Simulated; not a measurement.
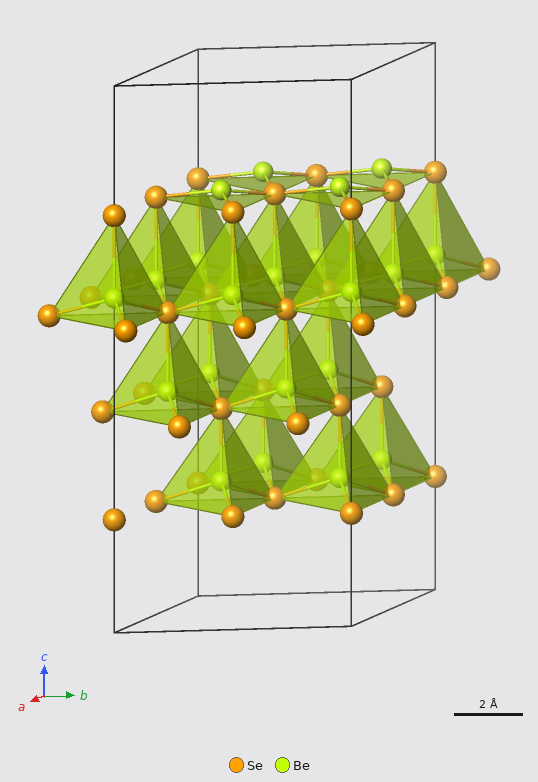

The structure as given in the input (polyhedral view of the 2 × 2 repeat of the cell, with the vacuum cut short, seen slightly off an axis; polyhedra are completed across the faces of the cell). An atom can appear more than once, as a periodic image.

# Run report: BeSe, single-point calculation

- system: BeSe (slab, 8 atoms in the cell)
- method: DFT PBE, scalar-relativistic, plane waves, PAW, no spin polarisation

The structure derives from an entry of the Crystallography Open Database. It belongs to a series of runs on one base structure; here: clean surface. Figures and captions count atoms from 1; the log counts them from 0 in places.

**What the program printed**
```
Engine: dft, aarch64-unknown-linux-gnu
Pseudopotentials: kind: paw
Pseudopotential: Se, paw, valence charge 16, recommended cutoff 420 eV (normal), Se.paw
Pseudopotential: Be, paw, valence charge 2, recommended cutoff 420 eV (normal), Be.paw
Functional definition: PBE
  parameter kappa = 0.804
  parameter beta = 0.06672455060314922
  exchange = pbe_x(kappa = kappa, mu = beta*pi^2/3)
  correlation = pbe_c(beta = beta)
Crystal: 8 atoms, lattice volume = 295.107 Å³
Basis set: ecut = 420 eV, 5663 PW (Γ), exchange–correlation on 48×48×360 points (8 copies of the dense FFT grid, shifted against one another)
Bands: 44, of which v1, the nominal top of the filled ones, is band 36 counted from 1 (35 counted from 0)
Symmetry: 6 space group operations
Space group: P3m1 (ITA 156), of the structure as read, at distance tolerance 6.7e-5 Å
k-points: 48 of 441 (time reversal used)
Non-local potential: Se, projectors of the file, l = 0: 2, l = 1: 2, l = 2: 3, l = 3: 1
Non-local potential: Be, projectors of the file, l = 0: 2, l = 1: 2, l = 2: 1
PAW form: soft (Blöchl's): semilocal exchange-correlation on the pseudo side does not see the compensation charge
PAW one-centre angular grid: Se, 590 points (default); XC on 64 Gauss nodes
PAW one-centre angular grid: Be, 110 points (default); XC on 64 Gauss nodes
Initial density: read from a saved state, or passed on in memory by an earlier SCF of this step, an earlier step, the calling program or the single point that the run made first
Stability of the state it starts from, as read at its close in the unpolarized treatment: not read negative (Ritz values of 1 − χ₀K, real part plus size of imaginary part, from 1.1 to 1.5, by its mixing steps under the symmetry group of the SCF that read it)
Initial wavefunctions: pseudopotential atomic-orbital guess
Functional: x = pbe(κ = 0.804, μ = 0.2195149727645171), c = pbe(β = 0.06672455060314922)
iter 1 solved again at ethr=1.37e-4 eV; its pass at ethr=3.10e-3 eV (dr2=9.83e-2 eV) is discarded
SCF iter   1: F=—  HF=-22251.606117 eV  |F-HF|=—  |Δ(HF+E_count)|=         —  Δρ=1.35e-3  dr2=1.57e-1  ethr=1.37e-4  p=0.291 e·Å  D=1.78e-1 V/Å  ΔV_dip=-4.73 eV  dr2_dipole=1.01e-1  V_vac-E_F(+/−)=2.23/6.96 eV  ⟨swp⟩=2.8  Hψ=14429  notcnv=0
efield: sawtooth ramp at fractional position 0.9800 (handed on by an earlier solve), width 0.0400; the density the first Hamiltonian is built on has a dipole p = 0.291 e·Å; the dipole correction subtracts the counter field D = 1.78e-1 V/Å, which shifts the + side's vacuum level by -4.73 eV against the − side's; the planar-averaged density in the ramp window peaks in size at 9.0e-6 e/Å³
eigensolver tolerance schedule calibrated: the retry pair's looser diagonalisation under-reported the residual by θ = 0.38 (0.28/decade); ethr = c·dr2/N_el runs at the constant in force after the calibration composes with the one it found (an armed cap, an earlier calibration), c = 1.3e-2
preconditioner: auto → LDOS  [metal: Δε(μ)=0.009 eV  Ē_g=9.598 eV  σ=0.050 eV  W_gap=0.10  n_scr=60 (ndim 8)  ℏωp=12.2 eV  f_vac=0.515  D(μ)=5.12/eV (n_scr^D=14)  β→1.0]
SCF iter   2: F=—  HF=-22251.603758 eV  |F-HF|=—  |Δ(HF+E_count)|=   2.36e-3  Δρ=3.30e-4  dr2=7.23e-3  ethr=2.85e-5  p=0.289 e·Å  D=1.77e-1 V/Å  ΔV_dip=-4.70 eV  dr2_dipole=4.82e-3  V_vac-E_F(+/−)=2.24/6.94 eV  ⟨swp⟩=2.0  Hψ=2569  notcnv=0
SCF iter   3: F=—  HF=-22251.603646 eV  |F-HF|=—  |Δ(HF+E_count)|=   1.11e-4  Δρ=1.82e-4  dr2=1.29e-3  ethr=1.31e-6  p=0.288 e·Å  D=1.77e-1 V/Å  ΔV_dip=-4.68 eV  dr2_dipole=5.77e-4  V_vac-E_F(+/−)=2.24/6.92 eV  ⟨swp⟩=2.0  Hψ=3147  notcnv=0
SCF iter   4: F=—  HF=-22251.603603 eV  |F-HF|=—  |Δ(HF+E_count)|=   4.37e-5  Δρ=1.04e-4  dr2=4.05e-4  ethr=2.34e-7  p=0.289 e·Å  D=1.77e-1 V/Å  ΔV_dip=-4.69 eV  dr2_dipole=2.54e-4  V_vac-E_F(+/−)=2.24/6.93 eV  ⟨swp⟩=2.8  Hψ=3038  notcnv=0
SCF iter   5: F=—  HF=-22251.603604 eV  |F-HF|=—  |Δ(HF+E_count)|=   8.82e-7  Δρ=5.55e-5  dr2=9.67e-5  ethr=7.34e-8  p=0.288 e·Å  D=1.77e-1 V/Å  ΔV_dip=-4.69 eV  dr2_dipole=5.16e-5  V_vac-E_F(+/−)=2.24/6.93 eV  ⟨swp⟩=2.1  Hψ=2696  notcnv=0
SCF iter   6: F=—  HF=-22251.603460 eV  |F-HF|=—  |Δ(HF+E_count)|=   1.44e-4  Δρ=2.04e-5  dr2=1.86e-5  ethr=1.75e-8  p=0.288 e·Å  D=1.77e-1 V/Å  ΔV_dip=-4.69 eV  dr2_dipole=8.82e-6  V_vac-E_F(+/−)=2.24/6.92 eV  ⟨swp⟩=2.2  Hψ=2862  notcnv=0
SCF iter   7: F=—  HF=-22251.603460 eV  |F-HF|=—  |Δ(HF+E_count)|=   3.34e-7  Δρ=1.06e-5  dr2=9.19e-6  ethr=3.37e-9  p=0.288 e·Å  D=1.77e-1 V/Å  ΔV_dip=-4.69 eV  dr2_dipole=4.93e-6  V_vac-E_F(+/−)=2.24/6.93 eV  ⟨swp⟩=2.2  Hψ=2775  notcnv=0
SCF iter   8: F=—  HF=-22251.603460 eV  |F-HF|=—  |Δ(HF+E_count)|=   1.11e-7  Δρ=3.09e-6  dr2=2.94e-7  ethr=1.67e-9  p=0.288 e·Å  D=1.77e-1 V/Å  ΔV_dip=-4.69 eV  dr2_dipole=1.16e-7  V_vac-E_F(+/−)=2.24/6.93 eV  ⟨swp⟩=2.0  Hψ=2543  notcnv=0
SCF iter   9: F=-22251.603460 eV  HF=-22251.603461 eV  |F-HF|=1.14e-7  |Δ(HF+E_count)|=   2.93e-8  Δρ=1.36e-6  dr2=7.35e-8  ethr=1.81e-11  p=0.288 e·Å  D=1.77e-1 V/Å  ΔV_dip=-4.69 eV  dr2_dipole=5.87e-8  V_vac-E_F(+/−)=2.24/6.93 eV  ⟨swp⟩=20.1  Hψ=16563  notcnv=0
SCF 1 converged in 9 iterations: F = -22251.603460 eV  dr2 = 7.35e-8
  greatest PAW one-centre occupation: 1.000 electrons in one spin orbital (limit 2), on the Se atom at site 6 (counted from 0), in its partial waves of l = 2
```

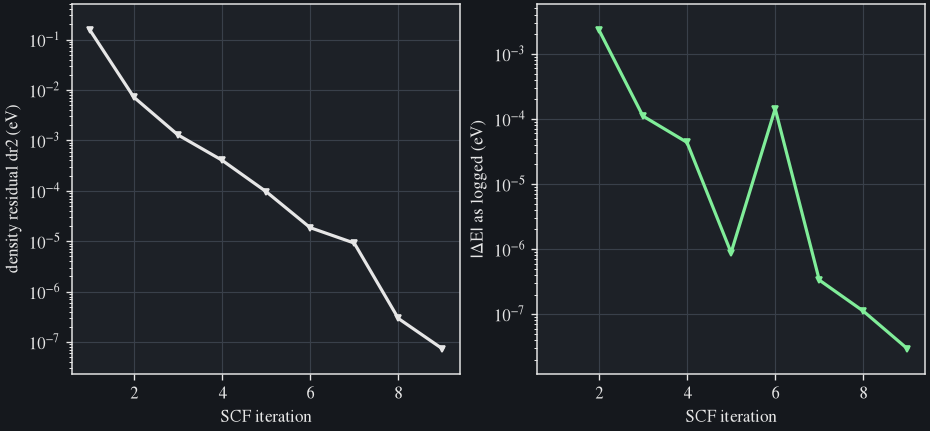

Convergence of the self-consistent field: density residual dr2 and size of the energy change against the SCF iteration. The residual falls at every step.

```
WARN: The input density's exchange-correlation potential varies sharply where the density is thin. Do not read a vacuum level from v_tot or v_xc, or from such a field of the output density. On a cell that repeats whose density bears no net charge and no dipole along the vacuum's axis use v_es (v_loc + v_h of the components); under efield.dipole_correction with no amplitude use v_es + v_field, which holds any external_charges[].barrier, or the levels of the report's work_function block, which leave it out; under a non-zero efield.amplitude the vacuum is tilted and has no level; on a cell that repeats and bears such a dipole with no correction it is tilted too, and efield.dipole_correction with no amplitude gives each side of its ramp a level where efield: is served; in a cell that repeats whose density bears a net charge (total_charge, or a fill off its count) it is curved and has none; of a slab under crystal.periodic whose density bears no net charge use v_es, which has a level on each side, short of where the two are joined; of another it falls or rises all the way out and has none; of a slab beside external_charges read slab_vacuum_level instead, which it has where they leave it neutral. The grid or the basis barely resolves most such structure, and the values can differ between equally converged runs; as a rule a tighter scf.convergence.dr2_threshold does not remove it. Where the density itself ripples (under the LDA too) a higher basis.ecutwfc lessens it. The files hold the spikes' plane waves up to the density's cutoff. Files: v_tot and the like, and their columns of v_z.tsv (output.write_potential); v_xc and the like, and their columns of v_comp_z.tsv (output.write_potential_components); where files of the output density stand in their place, no point of their own thin density is over the threshold below, and this is of outcome.potential() and, of a run that writes arrays (npy), the arrays of these names. Measured: with its Gaussian average of σ = 0.25 Å subtracted twice, the exchange-correlation potential is over 0.1 eV at 2 of the grid points where the equally averaged density (valence and model cores) is under 1e-3 e/Å³, and 0.109 eV at the most among them, at an averaged density of 4.7e-7 e/Å³. See output.write_potential in the manual, Limitations
SCF converged after 9 iterations
Free energy (F): -22251.603460 eV
Harris-Foulkes:  -22251.603461 eV  (|F-HF|=1.14e-7)
Internal energy: -22251.598845 eV  (E = F + TS)
E sigma→0 (E₀):  -22251.601153 eV
Entropy (-TS):   -0.004615 eV (-0.577 meV/atom)
Fermi energy:    1.342006 eV
Dipole field:    D = 0.176488 V/Å  (p = 0.287829 e·Å, saw-weighted, corrected)
Work function:   Φ+ = 2.2431 eV   Φ− = 6.9224 eV
Levels:          The Fermi level and band energies are counted from a zero that moves with the ramp; work functions are not
--- Per-component energies (eV) ---
  E_band       = -2031.041024
  E_kinetic    = 556.732237
  E_local      = -66456.414441  (includes V_loc(G=0)·N_el)
  E_nonlocal   = -2366.314036
  E_hartree    = 32917.607485
  E_xc         = -495.657400
  E_vxc        = -475.715352  (∫ρ·V_xc dr)
  E_paw        = -7881.842483  (= ΣΔE_a)
  E_vpaw       = 873.514263  (= ΣTr[D̂ρ^β])
  E_aug_tail   = -0.002337  (compensation charges beyond the density's cutoff)
  E_efield     = 0.025399  (sawtooth field / dipole correction)
  E_vefield    = 1.916034  (∫n·V_field dr)
  E_ewald      = 21474.266730
  E_smearing   = -0.004615  (= −TS)
  E_closure    = 0.000000  (closes the sum)
  Σ components = -22251.603460   (vs F -22251.603460, Δ=0.00e0)
--- Forces (eV/Å), atoms counted from 1 ---
  atom   1  Se     0.00000000    -0.00000000    -0.41115167
  atom   2  Be     0.00000000     0.00000000    -0.52459850
  atom   3  Se     0.00000000    -0.00000000     1.24265977
  atom   4  Be     0.00000000     0.00000000    -0.31349069
  atom   5  Se    -0.00000000    -0.00000000    -0.00907494
  atom   6  Be     0.00000000     0.00000000     0.02188559
  atom   7  Se     0.00000000    -0.00000000     0.00681487
  atom   8  Be     0.00000000     0.00000000    -0.01296838
  max |Σ_I F_I| component: 7.61e-5 eV/Å
--- Band table (eV; the first three rows and the last of 48) ---
  k-point 0: bands = ["-48.6649", "-48.6649", "-48.6594", "-48.6514", "-48.6514", "-47.4285", "-47.4285", "-47.4169", "-47.4146", "-47.4146", "-45.9915", "-45.9915", "-45.9838", "-45.9789", "-45.9789", "-44.5601", "-44.5601", "-44.4832", "-44.4832", "-44.4601", "-15.2923", "-14.0009", "-12.6257", "-10.7985", "-5.9893", "-4.1379", "-2.8792", "-2.8792", "-2.2479", "-1.3658", "-1.3658", "0.1498", "0.1498", "0.7398", "1.7885", "1.7885", "1.9392", "3.1584", "3.7449", "3.8615", "3.8615", "4.1312", "4.9008", "4.9008"]
  k-point 1: bands = ["-48.6649", "-48.6648", "-48.6594", "-48.6514", "-48.6514", "-47.4285", "-47.4285", "-47.4169", "-47.4146", "-47.4146", "-45.9915", "-45.9915", "-45.9837", "-45.9789", "-45.9789", "-44.5601", "-44.5600", "-44.4832", "-44.4832", "-44.4600", "-15.2741", "-13.9826", "-12.6071", "-10.7806", "-5.9648", "-4.1222", "-3.0326", "-2.9280", "-2.2333", "-1.5231", "-1.4121", "-0.0294", "0.1033", "0.7746", "1.6207", "1.7452", "1.9730", "3.1989", "3.7627", "3.9443", "3.9651", "4.2152", "4.8951", "4.9919"]
  k-point 2: bands = ["-48.6648", "-48.6647", "-48.6593", "-48.6514", "-48.6514", "-47.4285", "-47.4284", "-47.4169", "-47.4146", "-47.4146", "-45.9915", "-45.9914", "-45.9837", "-45.9789", "-45.9789", "-44.5600", "-44.5599", "-44.4833", "-44.4832", "-44.4600", "-15.2205", "-13.9286", "-12.5521", "-10.7277", "-5.8923", "-4.0836", "-3.4276", "-3.0634", "-2.2182", "-1.9183", "-1.5411", "-0.4695", "-0.0261", "0.8168", "1.2204", "1.6233", "2.0237", "3.2049", "3.8326", "4.2517", "4.2651", "4.2962", "4.9589", "5.2229"]
  k-point 47: bands = ["-48.6636", "-48.6635", "-48.6586", "-48.6517", "-48.6517", "-47.4275", "-47.4274", "-47.4161", "-47.4149", "-47.4148", "-45.9906", "-45.9905", "-45.9829", "-45.9792", "-45.9791", "-44.5591", "-44.5590", "-44.4836", "-44.4835", "-44.4592", "-14.1095", "-12.8194", "-11.4174", "-9.6649", "-6.5122", "-6.3445", "-5.4459", "-4.8363", "-4.0960", "-3.5705", "-3.1088", "-2.7399", "-2.6210", "-1.5794", "-1.0880", "1.0622", "1.3650", "3.7243", "4.2699", "5.2009", "5.8361", "6.5277", "6.9596", "7.1964"]
--- Band densities, each state counted as filled ---
  window                                       electrons  max residual (eV)  cut levels
  e_range: [-2, -1]                             1.614512             3.2e-9           0
  e_range: [-1, -0.5]                           0.684807             3.4e-9           0
  e_range: [-0.5, -0.25]                        1.206349             3.5e-9           0
  e_range: [-0.25, 0]                           1.170068             4.4e-9           0
  e_range: [0, 0.25]                            0.825397             2.2e-6           0
  e_range: [0.25, 0.5]                          0.498866             3.0e-6           0
  e_range: [0.5, 1]                             0.766440             2.8e-6           0
```

**File band_densities.tsv**
```
# window	n_electrons	max_residual_ev	n_cut_levels
# fermi_ev = 1.342006
# range_zeros_ev = 1.342006
# range_zeros_ev: from where a range's energies are measured, in spin up and in spin down where the run solves two channels
e_range_-2_-1	1.614512	3.170e-9	0
e_range_-1_-0.5	0.684807	3.400e-9	0
e_range_-0.5_-0.25	1.206349	3.543e-9	0
e_range_-0.25_0	1.170068	4.371e-9	0
e_range_0_0.25	0.825397	2.220e-6	0
e_range_0.25_0.5	0.498866	3.031e-6	0
e_range_0.5_1	0.766440	2.847e-6	0
```

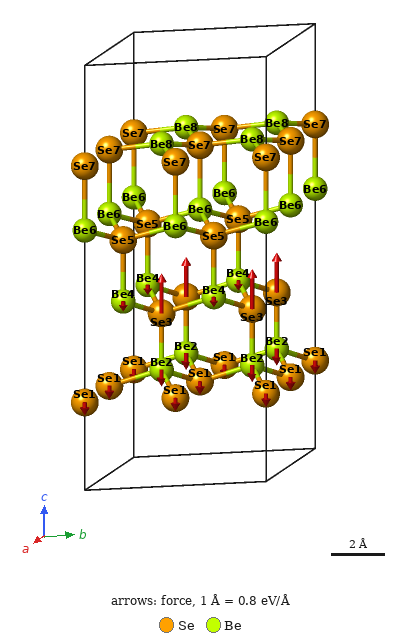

Forces on the atoms as red arrows (ball-and-stick view of the 2 × 2 repeat of the cell, with the vacuum cut short, seen slightly off an axis; atoms are numbered from 1 in the order of the input); the smallest are left out. The largest act on Se3 (1.24 eV/Å); Be2 (0.52 eV/Å); Se1 (0.41 eV/Å). The geometry is not a stationary point of this energy.

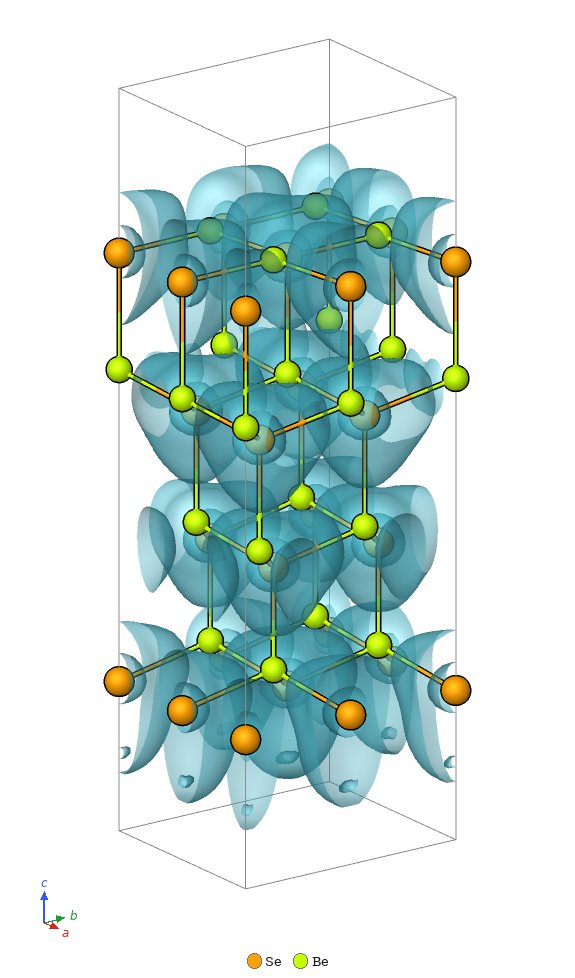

Isosurface of the electron localisation function at 0.65 (cyan), seen slightly off an axis. Only the valence region is drawn (cores and ρ < 0.01 e/Å³ removed). Sticks mark near contacts. Along the contacts the grid gives the following. The fields are those of the smooth PAW valence density.

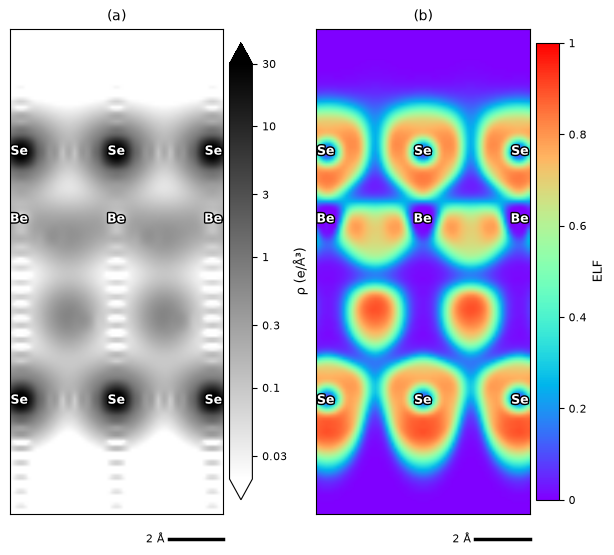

(a) valence pseudo-density; (b) electron localisation function on the (100) plane of the calculation cell, a cut from vacuum to vacuum. The section cuts through Se and Be sites. The density dies away to nearly zero in the vacuum.

This output came from the following input.

**The input**
```yaml
crystal:
  lattice:
    - [3.58503138, 0.0, 0.0]
    - [-1.79251569, 3.10472825, 0.0]
    - [0.0, 0.0, 26.5132892176]
  atoms:
    - { symbol: Se, position: [0.0, 0.0, 0.3205939456] }
    - { symbol: Be, position: [0.3333333332, 0.6666666665, 0.348194881] }
    - { symbol: Se, position: [0.3333333332, 0.6666666665, 0.430997677] }
    - { symbol: Be, position: [0.6666666668, 0.3333333332, 0.458598602] }
    - { symbol: Se, position: [0.6666666668, 0.3333333332, 0.5486957265] }
    - { symbol: Be, position: [0.0, 0.0, 0.5730494797] }
    - { symbol: Se, position: [0.0, 0.0, 0.6673344324] }
    - { symbol: Be, position: [0.3333333332, 0.6666666665, 0.6798751068] }
basis:
  ecutwfc: 420.0
  fft_grid_basis: typed
kpoints:
  mp_grid: { grid: [21, 21, 1] }
hamiltonian:
  xc: pbe
  pseudopotentials: { kind: paw }
scf:
  occupations: { method: gaussian, width: 0.05 }
output:
  forces: true
  eigenvalues: true
  band_densities:
    - { e_range: [-2.0, -1.0] }
    - { e_range: [-1.0, -0.5] }
    - { e_range: [-0.5, -0.25] }
    - { e_range: [-0.25, 0.0] }
    - { e_range: [0.0, 0.25] }
    - { e_range: [0.25, 0.5] }
    - { e_range: [0.5, 1.0] }
  band_residual_tolerance: 1.0e-05
  write_potential: true
  elf: true
  write_density: true
  volumetric_format: npy
efield:
  axis: 3
  dipole_correction: true
  ramp_width: 0.04
checkpoint:
  read: start.run
  write: ck
  compress: false
  write_wavefunctions: false
  write_every: 100000
```

Launch command:
```bash
dft run input.yaml --threads 1 --pin off --max-ram 2211MiB --backend cpu --events-out ev --progress --plain --runs-dir out
```

**Key numbers**

| quantity | value |
| --- | --- |
| outcome | converged |
| electrons treated | 72 |
| free energy | −22251.6035 eV |
| work function, top face | 2.24 eV |
| work function, bottom face | 6.92 eV |
| Fermi energy | 1.342 eV |
| gap on the k-point mesh | none (metallic) |
| work function (upper face) | 2.24 eV |
| largest force (length of the vector) | 1.243 eV/Å |
| hardware | 1 thread of Arm Neoverse N1, 98 GiB of memory available, shared host |
| wall time | 2.6 min |
| peak memory | 0.69 GiB |

**Notes**

Notes on the run: the exchange-correlation potential is rough where the density is thin.
